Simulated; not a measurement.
## Run report: Ga3Cu2Ge, single-point calculation

Ga3Cu2Ge (defect cell, 6 atoms in the cell), computed with DFT, LDA, all-electron LAPW, scalar-relativistic, no spin polarisation.

The structure derives from an entry of the Crystallography Open Database. It belongs to a series of runs on one base structure; here: atom 1 (Ga) replaced by Ge, LAPW. Figures and captions count atoms from 1; the log counts them from 0 in places.

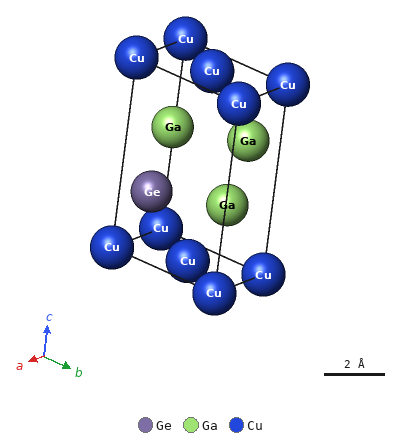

The structure as given in the input (spheres-only view of the reduced cell, seen slightly off an axis). An atom can appear more than once, as a periodic image.

Input:
```yaml
crystal:
  lattice:
    - [0.0, 2.83, 5.839]
    - [2.83, 0.0, 5.839]
    - [2.83, 2.83, 0.0]
  atoms:
    - { symbol: Ge, position: [0.1475, 0.1475, 0.3525] }
    - { symbol: Ga, position: [0.6475, 0.6475, 0.8525] }
    - { symbol: Ga, position: [0.3525, 0.3525, 0.1475] }
    - { symbol: Ga, position: [0.8525, 0.8525, 0.6475] }
    - { symbol: Cu, position: [0.0, 0.0, 0.0] }
    - { symbol: Cu, position: [0.5, 0.5, 0.5] }
kpoints:
  mp_grid: { grid: [7, 7, 7] }
scf:
  occupations: { method: fermi_dirac, width: 0.0816 }
hamiltonian:
  xc: lda
  pseudopotentials: { kind: all_electron, lapw: { basis_error: 0.001 } }
output:
  forces: true
  stress: true
  eigenvalues: true
```

Machine: 2 threads of AMD EPYC (Zen 3), 32 GiB of memory available, shared host.

Run as:
```bash
dft run input.yaml --threads 2 --pin off --max-ram 5120MiB --backend cpu --events-out ev --progress --plain --runs-dir out
```

Log:
```
LAPW: plane waves up to 9.456 Å⁻¹, error target 1.0e-3 eV per atom; small_component_spin mean_spin; Cu in spheres of 1.201 Å, 19 of its electrons in bands, Dirac shells []; Ga in spheres of 1.197 Å, 21 of its electrons in bands, Dirac shells []; Ge in spheres of 1.197 Å, 22 of its electrons in bands, Dirac shells [] (how accurate: hamiltonian.pseudopotentials.lapw.basis_error, Limitations)
Engine: dft, x86_64-unknown-linux-gnu
Pseudopotentials: kind: all_electron
Pseudopotential: Ge, LAPW, valence charge 22, lapw/all_electron/scalar/gaussian/Ge, Koelling and Harmon's equation, gaussian nucleus
Pseudopotential: Ga, LAPW, valence charge 21, lapw/all_electron/scalar/gaussian/Ga, Koelling and Harmon's equation, gaussian nucleus
Pseudopotential: Cu, LAPW, valence charge 19, lapw/all_electron/scalar/gaussian/Cu, Koelling and Harmon's equation, gaussian nucleus
Functional definition: SPW92
  exchange = slater_x
  correlation = pw_c
Crystal: 6 atoms, lattice volume = 93.528 Å³
Basis set: ecut = 340.70907343834614 eV, 1325 PW (Γ), FFT grids on a1−a2, a2, a3, exchange–correlation at level 2
Bands: 74, of which v1, the nominal top of the filled ones, is band 62 counted from 1 (61 counted from 0)
Symmetry: 8 space group operations
Space group: I4mm (ITA 107), of the structure as read, at distance tolerance 4.5e-5 Å
k-points: 40 of 343 (time reversal used)
Non-local potential: Ge, projectors of the file, none
Non-local potential: Ga, projectors of the file, none
Non-local potential: Cu, projectors of the file, none
Initial density: superposition of atomic densities (chi_scale 0.1, normalization cell, long waves kept (reshape's long-wave potential 0.05 eV rms))
Initial wavefunctions: plane waves of lowest kinetic energy (no species holds an atomic orbital)
Functional: x = slater, c = lda
iter 1 solved again at ethr=5.21e-3 eV; its pass at ethr=1.00e-1 eV (dr2=6.41e0 eV) is discarded
SCF iter   1: F=—  HF=-305442.168331 eV  |F-HF|=—  |Δ(HF+E_count)|=         —  Δρ=6.14e-2  dr2=6.41e0  ethr=5.21e-3  ⟨swp⟩=2.0  Hψ=18322  notcnv=0
preconditioner: auto → Kerker (q_TF=auto, 2.856 Å⁻¹)  [metal: Δε(μ)=0.043 eV  Ē_g=16.061 eV  σ=0.082 eV  W_gap=0.13  n_scr=32 (ndim 8)  ℏωp=33.3 eV  f_vac=0.006  D(μ)=2.24/eV (n_scr^D=10)]
SCF iter   2: F=—  HF=-305451.197149 eV  |F-HF|=—  |Δ(HF+E_count)|=    9.03e0  Δρ=4.31e-2  dr2=4.24e0  ethr=5.21e-3  ⟨swp⟩=3.0  Hψ=9340  notcnv=0
SCF iter   3: F=—  HF=-305440.883537 eV  |F-HF|=—  |Δ(HF+E_count)|=    1.03e1  Δρ=2.27e-2  dr2=1.20e0  ethr=3.45e-3  ⟨swp⟩=2.1  Hψ=8158  notcnv=0
SCF iter   4: F=—  HF=-305438.919471 eV  |F-HF|=—  |Δ(HF+E_count)|=    1.96e0  Δρ=1.31e-2  dr2=2.13e-1  ethr=9.74e-4  ⟨swp⟩=3.0  Hψ=9177  notcnv=0
SCF iter   5: F=—  HF=-305438.825371 eV  |F-HF|=—  |Δ(HF+E_count)|=         —  Δρ=5.62e-3  dr2=3.30e-2  ethr=1.74e-4  ⟨swp⟩=2.0  Hψ=8333  notcnv=0
the basis was enlarged: its passes take 190.2 KiB over the memory plan, 2 of 2 planned eigensolver slots
SCF iter   6: F=—  HF=-305438.800670 eV  |F-HF|=—  |Δ(HF+E_count)|=   2.47e-2  Δρ=2.81e-3  dr2=9.67e-3  ethr=2.68e-5  ⟨swp⟩=2.0  Hψ=8334  notcnv=0
iter 7 solved again at ethr=4.03e-7 eV; its pass at ethr=7.86e-6 eV (dr2=4.96e-4 eV) is discarded
SCF iter   7: F=—  HF=-305438.797151 eV  |F-HF|=—  |Δ(HF+E_count)|=   3.52e-3  Δρ=6.06e-4  dr2=4.96e-4  ethr=4.03e-7  ⟨swp⟩=2.0  Hψ=14375  notcnv=0
SCF iter   8: F=—  HF=-305438.796945 eV  |F-HF|=—  |Δ(HF+E_count)|=   2.05e-4  Δρ=2.73e-4  dr2=1.24e-4  ethr=4.03e-7  ⟨swp⟩=2.0  Hψ=8332  notcnv=0
SCF iter   9: F=—  HF=-305438.796916 eV  |F-HF|=—  |Δ(HF+E_count)|=   2.95e-5  Δρ=1.73e-4  dr2=5.89e-5  ethr=1.01e-7  ⟨swp⟩=2.0  Hψ=8332  notcnv=0
SCF iter  10: F=—  HF=-305438.796889 eV  |F-HF|=—  |Δ(HF+E_count)|=   2.68e-5  Δρ=7.30e-5  dr2=8.73e-6  ethr=4.79e-8  ⟨swp⟩=2.0  Hψ=8331  notcnv=0
SCF iter  11: F=—  HF=-305438.796886 eV  |F-HF|=—  |Δ(HF+E_count)|=   3.11e-6  Δρ=2.33e-5  dr2=8.59e-7  ethr=7.10e-9  ⟨swp⟩=2.0  Hψ=8331  notcnv=0
SCF iter  12: F=—  HF=-305438.796885 eV  |F-HF|=—  |Δ(HF+E_count)|=   7.30e-7  Δρ=1.28e-5  dr2=2.28e-7  ethr=6.99e-10  ⟨swp⟩=2.0  Hψ=8333  notcnv=0
SCF iter  13: F=—  HF=-305438.796885 eV  |F-HF|=—  |Δ(HF+E_count)|=   2.03e-7  Δρ=7.09e-6  dr2=8.39e-8  ethr=1.85e-10  ⟨swp⟩=2.0  Hψ=8331  notcnv=0
SCF iter  14: F=-305438.796885 eV  HF=-305438.796885 eV  |F-HF|=1.68e-8  |Δ(HF+E_count)|=   3.01e-8  Δρ=3.37e-6  dr2=1.87e-8  ethr=6.82e-11  ⟨swp⟩=2.0  Hψ=8331  notcnv=0
SCF 1 converged in 14 iterations: F = -305438.796885 eV  dr2 = 1.87e-8
```

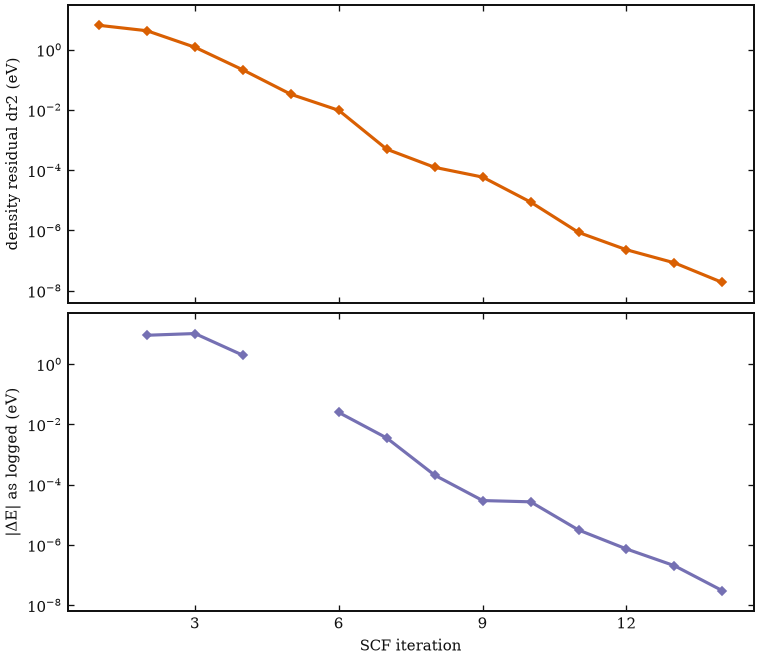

Convergence of the self-consistent field: density residual dr2 and size of the energy change against the SCF iteration. The residual falls at every step.

```
SCF converged after 14 iterations
Free energy (F): -305438.796885 eV
Harris-Foulkes:  -305438.796885 eV  (|F-HF|=1.68e-8)
Internal energy: -305438.764386 eV  (E = F + TS)
E sigma→0 (E₀):  -305438.780636 eV
Entropy (-TS):   -0.032499 eV (-5.416 meV/atom)
Fermi energy:    13.838179 eV
--- Per-component energies (eV) ---
  E_band       = -3980.675923
  E_kinetic    = 311165.468391
  E_xc         = -11577.018895
  E_electrostatic = -605027.213882  (all electrons and nuclei)
  E_smearing   = -0.032499  (= −TS)
  E_closure    = 0.000000  (closes the sum)
  E_atoms      = -305413.287699  (free atoms, spherical and without spin; not in F)
  Σ components = -305438.796885   (vs F -305438.796885, Δ=0.00e0)
  Basis errors (estimates in eV, not in F): energy 3.7e-4 per atom: plane waves 3.4e-4 (1.8e-4 summed), levels above the bands 9.2e-50, relativity 4.3e-9, radial functions 2.9e-5, core shells 4.0e-10; eigenvalues (radial functions only) 1.3e-6; not estimated: angular momenta, meshes, grids; target (lapw.basis_error) 1.0e-3; muffin-tin radii Cu 1.201 Å, Ga 1.197 Å, Ge 1.197 Å
--- Forces (eV/Å), atoms counted from 1 ---
  atom   1  Ge     0.00000000     0.00000000    -1.34055683
  atom   2  Ga     0.00000000     0.00000000    -0.83330542
  atom   3  Ga    -0.00000000     0.00000000     1.31071317
  atom   4  Ga    -0.00000000     0.00000000     0.91940587
  atom   5  Cu    -0.00000000    -0.00000000    -0.02813232
  atom   6  Cu    -0.00000000     0.00000000    -0.02813232
  max |Σ_I F_I| component: 7.85e-6 eV/Å
--- Stress (GPa, compression-positive) ---
       -5.624448       0.000000      -0.000000
        0.000000      -5.624448      -0.000000
       -0.000000      -0.000000      -5.225365
  P = ⅓ Tr σ = -5.4914 GPa (-54.914 kbar)
--- Band table (eV; the first three rows and the last of 40) ---
  k-point 0: bands = ["-149.0303", "-129.1821", "-129.1364", "-129.0875", "-98.6009", "-98.5988", "-96.6837", "-96.6837", "-96.6625", "-80.4077", "-80.4077", "-80.3931", "-80.3681", "-80.3681", "-80.3373", "-80.3173", "-80.3173", "-80.2863", "-56.4536", "-56.4509", "-56.4169", "-56.4169", "-56.3993", "-56.3993", "-10.9435", "-10.9376", "-10.9369", "-10.9260", "-10.9260", "-1.4699", "-1.4426", "-1.3637", "-1.3149", "-1.3149", "-1.3100", "-1.2203", "-1.2188", "-1.2188", "-1.2011", "-1.0528", "-1.0410", "-1.0410", "-0.9661", "-0.9403", "1.8263", "5.6852", "7.2712", "8.4768", "9.3873", "9.3873", "9.7185", "10.1900", "10.5046", "10.5263", "10.5304", "10.5304", "10.8772", "11.2314", "12.4473", "12.4473", "13.5287", "13.5287", "14.1579", "16.4800", "16.9852", "18.0590", "19.5238", "19.6949", "19.6949", "21.4136", "21.4136", "22.1631", "22.7361", "23.7014"]
  k-point 1: bands = ["-149.0303", "-129.1821", "-129.1364", "-129.0875", "-98.6008", "-98.5989", "-96.6837", "-96.6837", "-96.6625", "-80.4077", "-80.4077", "-80.3931", "-80.3681", "-80.3681", "-80.3373", "-80.3173", "-80.3173", "-80.2863", "-56.4535", "-56.4510", "-56.4163", "-56.4163", "-56.3999", "-56.3999", "-10.9431", "-10.9377", "-10.9360", "-10.9263", "-10.9260", "-1.4651", "-1.4219", "-1.3472", "-1.3134", "-1.3103", "-1.3059", "-1.2271", "-1.2234", "-1.2152", "-1.2033", "-1.0634", "-1.0443", "-1.0430", "-0.9676", "-0.9646", "2.0302", "5.6415", "7.6402", "8.2163", "8.7773", "9.4723", "9.7550", "10.3136", "10.4024", "10.4930", "10.5246", "10.6251", "10.8306", "11.0148", "11.4244", "12.6744", "13.4152", "13.8702", "15.0145", "17.3751", "17.6177", "18.2040", "18.6305", "18.8427", "19.2976", "20.1122", "21.3389", "22.2542", "22.3986", "22.7689"]
  k-point 2: bands = ["-149.0303", "-129.1821", "-129.1364", "-129.0875", "-98.6005", "-98.5992", "-96.6837", "-96.6837", "-96.6625", "-80.4077", "-80.4077", "-80.3931", "-80.3681", "-80.3681", "-80.3373", "-80.3173", "-80.3173", "-80.2863", "-56.4531", "-56.4514", "-56.4146", "-56.4146", "-56.4017", "-56.4016", "-10.9424", "-10.9381", "-10.9337", "-10.9271", "-10.9259", "-1.4545", "-1.3634", "-1.3100", "-1.3057", "-1.2981", "-1.2943", "-1.2409", "-1.2354", "-1.2085", "-1.2084", "-1.0941", "-1.0525", "-1.0523", "-1.0359", "-0.9612", "2.6289", "5.6789", "6.9127", "8.0025", "8.6717", "9.6883", "9.8654", "9.9317", "10.3824", "10.3848", "10.5057", "10.6448", "10.6907", "10.7687", "10.9097", "13.1800", "13.6750", "14.7997", "15.5037", "16.1955", "16.9197", "17.3352", "18.8195", "19.1246", "19.9607", "19.9753", "20.4742", "21.1785", "21.5680", "22.2905"]
  k-point 39: bands = ["-149.0303", "-129.1821", "-129.1364", "-129.0875", "-98.6008", "-98.5989", "-96.6837", "-96.6837", "-96.6625", "-80.4077", "-80.4077", "-80.3931", "-80.3681", "-80.3681", "-80.3373", "-80.3173", "-80.3173", "-80.2863", "-56.4535", "-56.4510", "-56.4163", "-56.4163", "-56.3999", "-56.3999", "-10.9431", "-10.9377", "-10.9360", "-10.9264", "-10.9260", "-1.4556", "-1.4213", "-1.3495", "-1.3305", "-1.3226", "-1.3198", "-1.2163", "-1.2161", "-1.2120", "-1.2019", "-1.0634", "-1.0448", "-1.0420", "-0.9677", "-0.9432", "2.6666", "3.7189", "7.8240", "9.3748", "9.6447", "9.7106", "9.7564", "9.8338", "10.3902", "10.4806", "10.5310", "10.8307", "10.8895", "11.7699", "11.9234", "12.1568", "13.3267", "14.4604", "15.3516", "16.0021", "16.1886", "16.7769", "18.3085", "18.7318", "19.5194", "19.5277", "20.0313", "20.3659", "20.5640", "22.3590"]
```

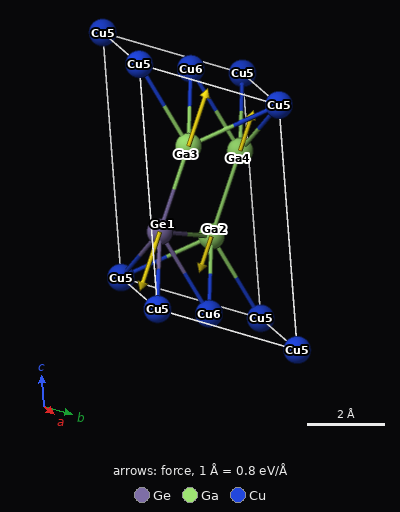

Forces on the atoms as yellow arrows (ball-and-stick view of the reduced cell, seen slightly off an axis; atoms are numbered from 1 in the order of the input); the smallest are left out. The largest act on Ge1 (1.34 eV/Å); Ga3 (1.31 eV/Å); Ga4 (0.92 eV/Å); Ga2 (0.83 eV/Å). The geometry is not a stationary point of this energy.

Key numbers:

| quantity | value |
| --- | --- |
| outcome | converged |
| electrons in bands (core shells apart) | 123 |
| free energy | −305438.7969 eV |
| Fermi energy | 13.838 eV |
| pressure | −5.49 GPa |
| largest force (length of the vector) | 1.341 eV/Å |
| wall time | 1.7 min (CPU time 3.4 min) |
| peak memory | 0.88 GiB |
